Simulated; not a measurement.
# Mg_i (void) in Si3N4 (P6_3/m): charge-transition levels and formation energies, part 2 of 2

Wanted: the transition levels of a interstitial in Si3N4 (P6_3/m), from a cell of 126 host atoms with 1 Mg put in.

Place-levels on PBEsol runs: charge-transition levels and formation energies with image-charge correction and potential alignment at the atomic sites; PAW set soft_1.

So far: Set-up; Charge states.

## (3) Levels against the band edges, PBEsol

A charged cell interacts with its images and the background, and its potential has another zero than the host's. place-levels removes the first by a point-charge model, screened by the static dielectric constant since the ions have relaxed around the charge, and the second by comparing potentials at atoms far from the defect.

The host is a run of the defect-free crystal in the same cutoffs, grids and k-points, so that basis and sampling errors cancel in part in the differences. Its band edges come from a run of the primitive cell that searches the zone for them. The host is run in a cell of 42 atoms on a matching mesh. Chemical potentials are energies per atom of Mg (hcp), run with the same functional and cutoff.

File levels.point.yaml:

```yaml
host:
  run: host.point.run
  levels_from: { run: edges.point.run }
states: [q0.point.run, qp1_M1.point.run, qp2.point.run, q0_M2.point.run]
geometry_from:
  q0.point.run: q0.relax.run
  qp1_M1.point.run: qp1_M1.relax.run
  qp2.point.run: qp2.relax.run
  q0_M2.point.run: q0_M2.relax.run
  host.point.run: host.relax.run
chemical_potentials:
  Mg:
    energy: -1912.054729
    dataset: "<sha256 of the dataset>"
epsilon: [4.29, 4.29, 4.37]
static_epsilon: [8.29, 8.29, 8.25]
vertical:
  - { from: qp1_M1.point.run, to: qp1_M1.point_neutral.run }
  - { from: qp2.point.run, to: qp2.point_neutral.run }
```

Command:

```sh
dft place-levels levels.point.yaml -- --threads 4 --pin off --max-ram 15073MiB
```

The log of the run:

```text
[... repeated set-up lines and file paths are left out, and long positions are rounded to six places ...]
(+2/+1) 3.124 eV above the valence edge, 1.063 eV under the conduction edge
(+1/0) 3.576 eV above the valence edge, 0.610 eV under the conduction edge
formation energy of charge +2: -2.042 eV with the Fermi level at the valence edge
formation energy of charge +1: +1.081 eV with the Fermi level at the valence edge
formation energy of charge 0: +4.657 eV with the Fermi level at the valence edge
vertical +1 to 0: no energy, since no alignment is typed
  the change from vertical[0].from (qp1_M1.point.run) to vertical[0].to (qp1_M1.point_neutral.run): by its spins about the atoms it stands at 1.000 1.000 0.667, with an rms radius of about 2.9 Å (1.8 1.8 1.3 Å across the planes of the cell's vectors); [...]
vertical +2 to 0: no energy, since no alignment is typed
  the change from vertical[1].from (qp2.point.run) to vertical[1].to (qp2.point_neutral.run): by its potential at epsilon [4.29, 4.29, 4.37] it stands at 0.000 0.000 0.667, with an rms radius of about 4.5 Å (2.8 2.8 2.1 Å across the planes of the cell's [...]
  edges by pbesol of host.levels_from (edges.point.run), its mesh sampled to repeats of 26.19 Å (the valence edge +0.130 eV and the conduction edge -0.336 eV from those of the host's own run), gap 4.186 eV; the host is sampled to repeats of 26.41 Å
  the defect's cells are sampled to repeats of 26.41 Å, like sampling
  charge +2: -62894.7296 eV with its correction of +1.160 eV, at epsilon [8.29, 8.29, 8.25], aligned at sites: +0.1433 eV, mean over 102 atomic sites at or beyond 4.37 Å from the defect at [0.0000, 1.0000, 0.6667], with +0.035325 for the charge's moments and [...]
  charge +1: -62883.4842 eV with its correction of +0.367 eV, at epsilon [8.29, 8.29, 8.25], aligned at sites: +0.1485 eV, mean over 102 atomic sites at or beyond 4.37 Å from the defect at [0.0000, 1.0000, 0.6667], with +0.017105 for the charge's moments and [...]
  charge 0: +0.000 eV for its dipole among its images, +0.000 omitted
  charge 0: states[3] (q0_M2.point.run) stands 0.541 eV higher, with a moment of 2.00 μB against 0.00
  of states[2] (qp2.point.run): it parts from the run at its places by a charge that spreads by about 2.8 Å along one vector (2 Å or more is wide), by its potential at epsilon [4.29, 4.29, 4.37], taken for that of held ions (one typed too small widens it), [...]
  of states[1] (qp1_M1.point.run): stability_check_not_made
  of states[3] (q0_M2.point.run): its moments are held at its close (magnetization.spin_locking), by a field of 0.020 eV a Bohr magneton, and its energy and levels are of the state that this holds: a run that lets them go can end lower
  of vertical[0].from (qp1_M1.point.run): stability_check_not_made
  of vertical[1].from (qp2.point.run): it parts from the run at its places by a charge that spreads by about 2.8 Å along one vector (2 Å or more is wide), by its potential at epsilon [4.29, 4.29, 4.37], taken for that of held ions (one typed too small widens [...]
  vertical[1].to (qp2.point_neutral.run): levels filled in part (TS 0.016 eV): its energy is of no whole electron's
```

Run time: 0.61 s. Hardware: 4 threads of Arm Neoverse V1, shared host.

Levels between the charges placed, in eV above the valence top:

|  | gap (eV) | (+2/+1) | (+1/0) |
| --- | --- | --- | --- |
| PBEsol | 4.19 | 3.12 | 3.58 |

Corrections by state:

| charge | moment (μB) | image terms and alignment (eV) | band filling (eV) | ε used | over the lowest of its charge, as the program ranks them, band filling apart (eV) |
| --- | --- | --- | --- | --- | --- |
| +2 | 0.0 | 1.160 | - | principal values (8.25, 8.29, 8.29) | 0.000 |
| +1 | 1.0 | 0.367 | - | principal values (8.25, 8.29, 8.29) | 0.000 |
| 0 | 0.0 | 0.000 | - | - | 0.000 |
| 0 | 2.0 | 0.000 | - | - | 0.541 |

The charged structures listed were also run neutral, and place-levels reads from each pair, by the potential or the spins, how wide the charge is by which they differ; that can be the carrier of either run.

| charge | rms radius (Å) | spread where it is widest against the cell (Å) | wide from (Å) | reading |
| --- | --- | --- | --- | --- |
| +2 | 4.5 | 2.81 | 1.98 | wide |
| +1 | 2.9 | 1.84 | 1.98 | narrow |

The neutral runs of these pairs need not share the spin of the lowest neutral state, and very wide values only mean spread over the cell.

From the program's caveats on the states, each cut to its opening words:

- charge +2: it parts from the run at its places by a charge that spreads by about 2.8 Å along one vector (2 Å or more is wide), by its potential at epsilon [4.29, 4.29, [...]
- charge +2: the far atoms show a dipole or second moment of the defect's charge, for which the correction takes or leaves out 0.071 eV: further moments aren't read, and [...]
- charge +1 (1 μB): flagged: stability check not made
- charge 0 (2 μB): its moments are held at its close (magnetization.spin_locking), by a field of 0.020 eV a Bohr magneton, and its energy and levels are of the state that this [...]

Chemical potentials of the elements' reference phases, run alike. Formation energy by charge state (elemental references; gap 4.19 eV):

| charge | at valence top (eV) | at conduction bottom (eV) | correction included (eV) |
| --- | --- | --- | --- |
| +2 | -2.04 | 6.33 | 1.16 |
| +1 | 1.08 | 5.27 | 0.37 |
| 0 | 4.66 | 4.66 | 0.00 |

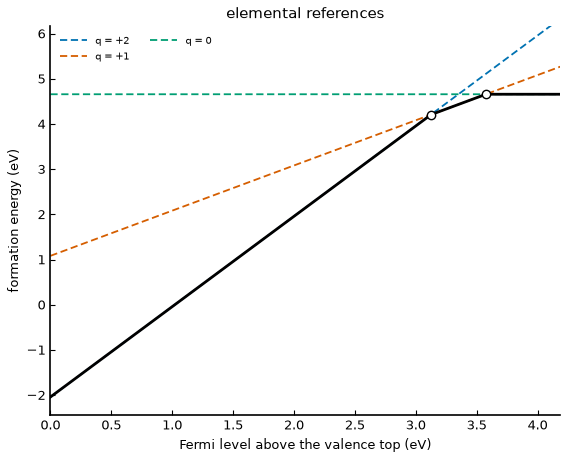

Formation energy against Fermi level; the thick line follows the lowest charge state and circles mark the transition levels.

## (4) Effect of the sampling

The relaxations' own energies give the levels at their sampling, for comparison.

File levels.relax_mesh.yaml:

```yaml
host:
  run: host.relax.run
  levels_from: { run: edges.relax.run }
states: [q0.relax.run, qp1_M1.relax.run, qp2.relax.run, q0_M2.relax.run]
chemical_potentials:
  Mg:
    energy: -1912.054729
    dataset: "<sha256 of the dataset>"
```

Command:

```sh
dft place-levels levels.relax_mesh.yaml -- --threads 4 --pin off --max-ram 15073MiB
```

The log of the run:

```text
(+2/+1) 3.130 eV above the valence edge, 1.057 eV under the conduction edge
(+1/0) 3.578 eV above the valence edge, 0.608 eV under the conduction edge
formation energy of charge +2: -2.043 eV with the Fermi level at the valence edge
formation energy of charge +1: +1.086 eV with the Fermi level at the valence edge
formation energy of charge 0: +4.665 eV with the Fermi level at the valence edge
  edges by pbesol of host.levels_from (edges.relax.run), its mesh sampled to repeats of 26.19 Å (the valence edge +0.231 eV and the conduction edge -0.359 eV from those of the host's own run), gap 4.186 eV; the host is sampled to repeats of 15.83 Å
[... the lines on each state left out ...]
```

The job ended after 0.24 s (4 threads).

Levels between neighbouring charges, in eV above the valence top:

|  | gap (eV) | (+2/+1) | (+1/0) |
| --- | --- | --- | --- |
| one point at (¼, ¼, ¼) | 4.19 | 3.13 | 3.58 |
| a 2×2×2 shifted mesh | 4.19 | 3.12 | 3.58 |

Going from one point at (¼, ¼, ¼) to a 2×2×2 shifted mesh moves the levels that carry no band-filling term by up to 0.01 eV and formation energies against the elements by up to 0.01 eV.

## (5) What came out

| Quantity | Value |
| --- | --- |
| gap of the host | 4.19 eV (PBEsol) |
| level (plus 2/plus 1) | 3.12 eV above the valence top |
| level (plus 1/0) | 3.58 eV above the valence top |
| lowest of the charges placed, just above the valence top (0.02 eV) | +2 |
| lowest of the charges placed, just below the conduction bottom (0.02 eV) | 0 |
| lowest formation energy at mid-gap of the charges run, elemental references | 2.14 eV |

What this shows: Of the charges placed (0, +1 and +2), the lowest changes at 3.12 eV (+2/+1) and 3.58 eV (+1/0) above the valence top, in a gap of 4.19 eV. Charges above +2 and below 0 were not placed, so these runs say nothing of levels that involve them. States placed: +2 at 0 μB; +1 at 1 μB; 0 at 0 μB and 2 μB. Other spin states or structures, where not listed, weren't placed. Mg is taken at its element; compounds, which aren't counted here, bound the chemical potentials and would shift these formation energies. Going from one point at (¼, ¼, ¼) to a 2×2×2 shifted mesh moves the levels that carry no band-filling term by up to 0.01 eV and formation energies against the elements by up to 0.01 eV. Limits: the images are only 8.7 Å apart; PBEsol makes the gap too small and tends to spread out bound carriers; where a gas molecule sets a chemical potential or the host's formation energy, its binding is uncorrected.

[Logs are printed without paths, hosts, clocks, repeated set-up lines and the standing remarks that a program may print on its own settings, such as how far it seeks lower states.]

[Hosts, paths, dates, database ids (printed as entryN), source tags and the programs' standing remarks are cut or masked in the printed files.]

[Where a table of states has a column of steps, it counts the stored structures, which are thinned; the runs took as many ionic steps or more.]

[A defect's name tells the site on which it was built; relaxed atoms can leave that site.]

[For some hosts the program warned that the k-mesh of the response run may be too coarse for force constants and the static dielectric constant; such warnings are not shown here.]
